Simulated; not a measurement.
# Hf2Si: uniaxial strain along c, part 2 of 2

Aim: apply uniaxial strain along c to Hf2Si from -1 to +1 %, where the lengths of a and b and the atoms relax, the angles are held, and follow energy, stress and any gap.

DFT r2SCAN, scalar-relativistic, plane waves, PAW. Earlier steps stand in the parts before.

### Step 4. At +1.0 %

File input.yaml:

```yaml
crystal:
  lattice:
    - [6.5432085941, 0.0, 0.0]
    - [0.0, 6.5432085941, 0.0]
    - [0.0, 0.0, 5.2193131154]
  atoms:
    - { symbol: Hf, position: [0.1565521884, 0.3434478116, 0.0] }
    - { symbol: Hf, position: [0.8434478116, 0.3434478116, 0.5] }
    - { symbol: Hf, position: [0.8434478116, 0.6565521884, 0.0] }
    - { symbol: Hf, position: [0.1565521884, 0.6565521884, 0.5] }
    - { symbol: Hf, position: [0.6565521884, 0.8434478116, 0.5] }
    - { symbol: Hf, position: [0.3434478116, 0.8434478116, 0.0] }
    - { symbol: Hf, position: [0.3434478116, 0.1565521884, 0.5] }
    - { symbol: Hf, position: [0.6565521884, 0.1565521884, 0.0] }
    - { symbol: Si, position: [0.0, 0.0, 0.25] }
    - { symbol: Si, position: [0.0, 0.0, 0.75] }
    - { symbol: Si, position: [0.5, 0.5, 0.75] }
    - { symbol: Si, position: [0.5, 0.5, 0.25] }
basis:
  ecutwfc: 500
kpoints:
  mp_grid: { grid: [6, 6, 8] }
hamiltonian:
  xc: r2scan
scf:
  occupations: { method: gaussian, width: 0.1 }
output:
  forces: true
  stress: true
  eigenvalues: true
relax:
  adjacent_minimum: "off"
  f_tol: 0.008
  max_steps: 40
  cell: { stress_tol: 0.015, fix: [c, angles] }
```

Launch:

```sh
$ dft run input.yaml --threads 1 --pin off --max-ram 2560MiB --backend cpu --events-out ev --progress --plain --runs-dir out
```

The program printed:

```text
Warning: RAYON_NUM_THREADS=1 ignored (pool sized by the plan → 1); use --threads N
Engine: dft, x86_64-unknown-linux-gnu
Pseudopotentials: kind: paw
Pseudopotential: Hf, paw, valence charge 26, recommended cutoff 500 eV (meta_gga), Hf.paw
Pseudopotential: Si, paw, valence charge 4, recommended cutoff 500 eV (meta_gga), Si.paw
Functional definition: r2SCAN
  parameter k0 = 0.174
  parameter k1 = 0.065
  parameter a1 = 4.9479
  exchange = r2scan_x(k0 = k0, k1 = k1, a1 = a1)
  correlation = r2scan_c
Crystal: 12 atoms, lattice volume = 223.457 Å³
Basis set: ecut = 500 eV, 5719 PW (Γ), exchange–correlation on 192×192×160 points (64 copies of the dense FFT grid, shifted against one another)
Bands: 135, of which v1, the nominal top of the filled ones, is band 112 counted from 1 (111 counted from 0)
Symmetry: 32 space group operations
Space group: I4/mcm (ITA 140), of the structure as read, at distance tolerance 6.1e-5 Å
k-points: 50 of 288
Non-local potential: Hf, projectors of the file, l = 0: 3, l = 1: 2, l = 2: 2, l = 3: 3
Non-local potential: Si, projectors of the file, l = 0: 2, l = 1: 2, l = 2: 2
PAW form: soft (Blöchl's): semilocal exchange-correlation on the pseudo side does not see the compensation charge
PAW frozen core: Hf, regenerated for the run's functional (the file was generated under x = pbe(κ = 0.804, μ = 0.2195149727645171), c = pbe(β = 0.06672455060314922))
PAW frozen core: Si, regenerated for the run's functional (the file was generated under x = pbe(κ = 0.804, μ = 0.2195149727645171), c = pbe(β = 0.06672455060314922))
PAW one-centre angular grid: Hf, 974 points (default); XC on 160 Gauss nodes
PAW one-centre angular grid: Si, 302 points (default); XC on 160 Gauss nodes
Initial density: superposition of atomic densities (neutral atoms: chi_scale 0, normalization atom), corrected by the library's trained network
Initial wavefunctions: pseudopotential atomic-orbital guess
Functional: x = r2scan, c = r2scan; τ floored in thin density (d = 2e-4 eV/Å³)
SCF iter   1: F=—  HF=-128430.132861 eV  |F-HF|=—  |Δ(HF+E_count)|=         —  Δρ=8.36e-3  dr2=8.87e-2  dr2_τ=2.15e-1  ethr=1.77e-3  ⟨swp⟩=5.0  Hψ=22077  notcnv=0  defer=90
preconditioner: auto → Kerker (q_TF=auto, 2.729 Å⁻¹)  [metal: Δε(μ)=0.010 eV  Ē_g=17.742 eV  σ=0.100 eV  W_gap=0.05  n_scr=76 (ndim 8)  ℏωp=35.8 eV  f_vac=0.000  D(μ)=5.19/eV (n_scr^D=30)]
SCF iter   2: F=—  HF=-128430.238326 eV  |F-HF|=—  |Δ(HF+E_count)|=   1.05e-1  Δρ=3.79e-3  dr2=3.18e-2  dr2_τ=6.49e-3  ethr=3.96e-5  ⟨swp⟩=2.0  Hψ=13741  notcnv=0  defer=809
SCF iter   3: F=—  HF=-128430.233516 eV  |F-HF|=—  |Δ(HF+E_count)|=   4.81e-3  Δρ=3.07e-3  dr2=1.83e-2  dr2_τ=9.17e-4  ethr=1.42e-5  ⟨swp⟩=2.0  Hψ=8795  notcnv=0  defer=809
SCF iter   4: F=—  HF=-128430.236495 eV  |F-HF|=—  |Δ(HF+E_count)|=   2.98e-3  Δρ=4.24e-4  dr2=2.65e-4  dr2_τ=5.65e-5  ethr=8.15e-6  ⟨swp⟩=2.0  Hψ=11498  notcnv=0  defer=809
SCF iter   5: F=—  HF=-128430.236488 eV  |F-HF|=—  |Δ(HF+E_count)|=   7.13e-6  Δρ=1.38e-4  dr2=5.25e-5  dr2_τ=3.74e-6  ethr=1.18e-7  ⟨swp⟩=2.0  Hψ=11548  notcnv=0  defer=809
SCF iter   6: F=—  HF=-128430.236669 eV  |F-HF|=—  |Δ(HF+E_count)|=   1.80e-4  Δρ=4.17e-5  dr2=3.57e-6  dr2_τ=2.73e-7  ethr=2.34e-8  ⟨swp⟩=2.0  Hψ=11265  notcnv=0  defer=809
SCF iter   7: F=—  HF=-128430.236669 eV  |F-HF|=—  |Δ(HF+E_count)|=   1.58e-7  Δρ=1.20e-5  dr2=4.60e-7  dr2_τ=1.71e-8  ethr=1.59e-9  ⟨swp⟩=2.0  Hψ=11544  notcnv=0  defer=809
SCF iter   8: F=-128430.236669 eV  HF=-128430.236669 eV  |F-HF|=1.66e-8  |Δ(HF+E_count)|=   9.18e-8  Δρ=2.71e-6  dr2=1.38e-8  dr2_τ=1.82e-9  ethr=4.46e-11  ⟨swp⟩=9.5  Hψ=31113  notcnv=0
SCF 1 converged in 8 iterations: F = -128430.236669 eV  dr2 = 1.38e-8
relax step   1: F+E_penalty+E_count = -128430.23666879 eV  Δ(F+E_penalty+E_count) = +0.000e0 eV  max|allowed force component| = 1.802e-2 eV/Å  Δτ_max = 0.0000 Å  P = -0.719 GPa  Ω = 223.457 Å³  fix = [c, alpha, beta, gamma]  reactions: c -2.411 GPa  (8 SCF iters, dr2 threshold 1.00e-7 eV, accepted)
[... 15 lines left out ...]
relax step   2: F+E_penalty+E_count = -128430.23293074 eV  Δ(F+E_penalty+E_count) = +3.738e-3 eV  max|allowed force component| = 8.301e-2 eV/Å  Δτ_max = 0.0085 Å  P = -1.084 GPa  Ω = 224.091 Å³  energy of the carried Pulay correction = -5.352e-5 eV  fix = [c, alpha, beta, gamma]  (8 SCF iters, dr2 threshold 4.02e-8 eV, rejected (line search))
[... 16 lines left out ...]
relax step   3: F+E_penalty+E_count = -128430.23685814 eV  Δ(F+E_penalty+E_count) = -1.893e-4 eV  max|allowed force component| = 1.197e-3 eV/Å  Δτ_max = 0.0014 Å  P = -0.843 GPa  Ω = 223.660 Å³  energy of the carried Pulay correction = -1.712e-5 eV  fix = [c, alpha, beta, gamma]  reactions: c -2.455 GPa  (11 SCF iters, accepted)
[... 9 lines left out ...]
relax step   4: F+E_penalty+E_count = -128430.23686862 eV  Δ(F+E_penalty+E_count) = -1.049e-5 eV  max|allowed force component| = 6.600e-4 eV/Å  Δτ_max = 0.0002 Å  P = -0.806 GPa  Ω = 223.603 Å³  energy of the carried Pulay correction = -1.228e-5 eV  fix = [c, alpha, beta, gamma]  reactions: c -2.434 GPa  (5 SCF iters, dr2 threshold 3.46e-9 eV, accepted)
[... 9 lines left out ...]
relax step   5: F+E_penalty+E_count = -128430.23688061 eV  Δ(F+E_penalty+E_count) = -1.199e-5 eV  max|allowed force component| = 6.647e-4 eV/Å  Δτ_max = 0.0000 Å  P = -0.806 GPa  Ω = 223.603 Å³  fix = [c, alpha, beta, gamma]  reactions: c -2.434 GPa  stress off target by 8.44e-3 GPa on what of the cell is left free  SCF on the basis re-selected at this cell (its energy is not comparable with the rows above)  (5 SCF iters)
basis re-selected at this cell: Δ(F+E_penalty+E_count) = -1.199e-5 eV, ΔP = +0.000 GPa vs the last step (what re-selecting the basis moved, of the pressure what is left beyond the Pulay correction that the steps carried, after the strain that the cell walked since its last selection, with what the two solves' SCF thresholds leave and, on support functions, any second-order correction that the steps lacked; it is no measure of the basis error at this ecutwfc). This SCF's stress stands 8.44e-3 GPa from its target on what of the cell is left free (relax.cell.stress_tol is 1.50e-2 GPa) and its largest allowed force component is 6.65e-4 eV/Å (relax.f_tol is 8.00e-3 eV/Å): within both
SCF converged after 5 iterations
Free energy (F): -128430.236881 eV
Harris-Foulkes:  -128430.236881 eV  (|F-HF|=2.91e-11)
Internal energy: -128430.211441 eV  (E = F + TS)
E sigma→0 (E₀):  -128430.224161 eV
Entropy (-TS):   -0.025439 eV (-2.120 meV/atom)
Fermi energy:    18.146078 eV
--- Per-component energies (eV) ---
  E_band       = 97.464659
  E_kinetic    = 3559.267738
  E_local      = -44386.935371  (includes V_loc(G=0)·N_el)
  E_nonlocal   = -9891.466240
  E_hartree    = 20941.348082
  E_xc         = -2478.640704
  E_vxc        = -2553.503103  (∫ρ·V_xc dr)
  E_paw        = -57692.610106  (= ΣΔE_a)
  E_vpaw       = 11364.247828  (= ΣTr[D̂ρ^β])
  E_aug_tail   = 0.000008  (compensation charges beyond the density's cutoff)
  E_vtau       = 123.157723  (kinetic-family band-sum trace: ∫τ·v_τ [+ j·A + Jᵃ·Aᵃ] dr)
  E_ewald      = -38483.441292
  E_core_change = 2.266443  (= ΣΔE_core)
  E_smearing   = -0.025439  (= −TS)
  E_closure    = 0.000000  (closes the sum)
  Σ components = -128430.236881   (vs F -128430.236881, Δ=0.00e0)
--- Forces (eV/Å), atoms counted from 1 ---
  atom   1  Hf    -0.00066473     0.00066473     0.00000000
  atom   2  Hf     0.00066473     0.00066473    -0.00000000
  atom   3  Hf     0.00066473    -0.00066473    -0.00000000
  atom   4  Hf    -0.00066473    -0.00066473     0.00000000
  atom   5  Hf    -0.00066473     0.00066473     0.00000000
  atom   6  Hf     0.00066473     0.00066473    -0.00000000
  atom   7  Hf     0.00066473    -0.00066473    -0.00000000
  atom   8  Hf    -0.00066473    -0.00066473     0.00000000
  atom   9  Si     0.00000000     0.00000000     0.00000000
  atom  10  Si    -0.00000000    -0.00000000    -0.00000000
  atom  11  Si     0.00000000     0.00000000    -0.00000000
  atom  12  Si    -0.00000000    -0.00000000    -0.00000000
  max |Σ_I F_I| component: 5.20e-18 eV/Å
--- Stress (GPa, compression-positive) ---
        0.008440       0.000000       0.000000
        0.000000       0.008440       0.000000
        0.000000       0.000000      -2.433729
  P = ⅓ Tr σ = -0.8056 GPa (-8.056 kbar)
--- Band table (eV; the first three rows and the last of 50) ---
  k-point 0: bands = ["-45.0627", "-45.0269", "-45.0250", "-45.0132", "-45.0129", "-45.0129", "-44.9872", "-44.9872", "-13.3969", "-13.3401", "-13.3313", "-13.3122", "-13.2655", "-13.1870", "-13.1870", "-13.1587", "-13.1587", "-13.1077", "-13.1077", "-13.0801", "-13.0619", "-13.0329", "-13.0312", "-13.0236", "-12.9597", "-12.8450", "-12.8450", "-12.8259", "-12.8259", "-12.7332", "-12.7110", "-12.7110", "6.4504", "6.4980", "6.5071", "6.5113", "6.5117", "6.5134", "6.5136", "6.5150", "6.5150", "6.5170", "6.5170", "6.5193", "6.5215", "6.5215", "6.5241", "6.5248", "6.5267", "6.5267", "6.5305", "6.5305", "6.5309", "6.5344", "6.5359", "6.5369", "6.5378", "6.5378", "6.5390", "6.5411", "6.5411", "6.5445", "6.5447", "6.5454", "6.5462", "6.5462", "6.5465", "6.5488", "6.5488", "6.5491", "6.5494", "6.5506", "6.5512", "6.5514", "6.5514", "6.5547", "6.5547", "6.5560", "6.5606", "6.5606", "6.5624", "6.5634", "6.5669", "6.5712", "6.5782", "6.5782", "6.5823", "6.5823", "7.0132", "8.5475", "11.7777", "12.1699", "12.8131", "12.8131", "12.8503", "13.8577", "14.3779", "14.7051", "14.7051", "15.5367", "15.9860", "15.9860", "16.5329", "16.5329", "16.7483", "16.7483", "16.9193", "17.1698", "17.2565", "17.6309", "18.2674", "18.4555", "18.5970", "18.5970", "19.6121", "19.7637", "19.9774", "19.9774", "20.3160", "20.3404", "20.3707", "20.9375", "20.9375", "20.9982", "20.9982", "21.8151", "22.8418", "22.8606", "23.0129", "23.3141", "23.3141", "23.3795", "23.3795", "23.7921", "24.0981"]
[... 3 lines left out ...]
--- Relaxed structure (4 steps of the walk, 3 accepted, 1 SCFs on fresh bases) ---
  F+E_penalty+E_count = -128430.23688061 eV   max|allowed force component| = 6.647e-4 eV/Å   (the final SCF, on the basis selected at the relaxed cell)
  cell:  # Å, volume = 223.6028 Å³
    - [6.545335907144608, -2.2354229179743313e-98, 0.0]
    - [-2.2354229179743313e-98, 6.545335907144608, 0.0]
    - [0.0, 0.0, 5.2193131154]
  atoms:
    - { symbol: Hf, position: [0.1567182290500197, 0.34328177094998036, 7.207043991157519e-38] }
    - { symbol: Hf, position: [0.8432817709499804, 0.34328177094998036, 0.5] }
    - { symbol: Hf, position: [0.8432817709499804, 0.6567182290500198, 2.1621131973472558e-37] }
    - { symbol: Hf, position: [0.1567182290500197, 0.6567182290500198, 0.5] }
    - { symbol: Hf, position: [0.6567182290500198, 0.8432817709499804, 0.5] }
    - { symbol: Hf, position: [0.34328177094998036, 0.8432817709499804, 2.1621131973472558e-37] }
    - { symbol: Hf, position: [0.34328177094998036, 0.1567182290500197, 0.5] }
    - { symbol: Hf, position: [0.6567182290500198, 0.1567182290500197, 7.207043991157519e-38] }
    - { symbol: Si, position: [5.5232951687908755e-21, 6.904118960988592e-22, 0.25] }
    - { symbol: Si, position: [5.523295168790876e-21, 6.904118960988597e-22, 0.7500000000000001] }
    - { symbol: Si, position: [0.5, 0.5, 0.7500000000000001] }
    - { symbol: Si, position: [0.5, 0.5, 0.25] }
```

Wall time 6.3 min (1 thread of Intel Xeon 6975P-C (Granite Rapids), shared host); peak memory 1.7 GiB.

Step by step:

| step | energy from step 1 (eV/cell) | largest force component (eV/Å) | pressure (GPa) | volume (Å³) |
| --- | --- | --- | --- | --- |
| 1 | 0.0000 | 0.0180 | -0.72 | 223.46 |
| 2 | 0.0037 | 0.0830 | -1.08 | 224.09 |
| 3 | -0.0002 | 0.0012 | -0.84 | 223.66 |
| 4 | -0.0002 | 0.0007 | -0.81 | 223.60 |
| 5 | -0.0002 | 0.0007 | -0.81 | 223.60 |

Step 1 is the start. Step 5 repeats the geometry before it on a plane-wave basis chosen anew for that cell, so its energy need not be comparable with the rows above. Step 2 was tried and not accepted.

|  | before | after | change |
| --- | --- | --- | --- |
| a (Å) | 6.543 | 6.545 | 0.0 % |
| b (Å) | 6.543 | 6.545 | 0.0 % |
| c (Å) | 5.219 | 5.219 | 0.0 % |
| volume (Å³/atom) | 18.62 | 18.63 | +0.1 % |
| shortest distance (Å) | 2.610 | 2.610 | 0.0 % |
| space group (0.01 Å) | I4/mcm | I4/mcm | same |

The run keeps the 32 symmetry operations of the start, so it could not have lowered the symmetry.

### Step 5. Energy and stress against strain (a metal throughout)

Lengths are those of the vectors of the cell that was run; stresses in GPa:

```
strain (%)  ΔE (meV/atom)  a (Å)  b (Å)  c (Å)    σxx    σyy    σzz
      -1.0            1.5  6.574  6.574  5.116  -0.01  -0.01   2.63
      +0.0            0.0  6.560  6.560  5.168   0.01   0.01   0.04
      +1.0            1.4  6.545  6.545  5.219   0.01   0.01  -2.43
```

ΔE is over the unstrained cell. Stress in GPa, positive in compression, on the Cartesian axes of the input. 

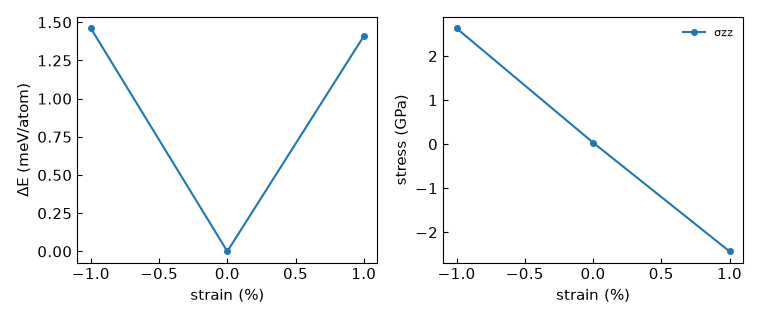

Energy, stress against strain; the lines only join the points.

### Step 6. What came out

This closing draws on all 2 parts.

| quantity | value |
| --- | --- |
| largest energy cost | 1.5 meV/atom at -1.0 % |
| (1/V) d²E/dε², innermost pair | 248 GPa |
| strain of the free axis a per applied strain | -0.22 |

What this shows: The pair at ±1.0 % gives a curvature of 248 GPa, a rough value of Young's modulus along c, angles held; so few points cannot test it. The free axis a moves against the applied strain (factor -0.22). Spin-orbit coupling is left out for Hf.
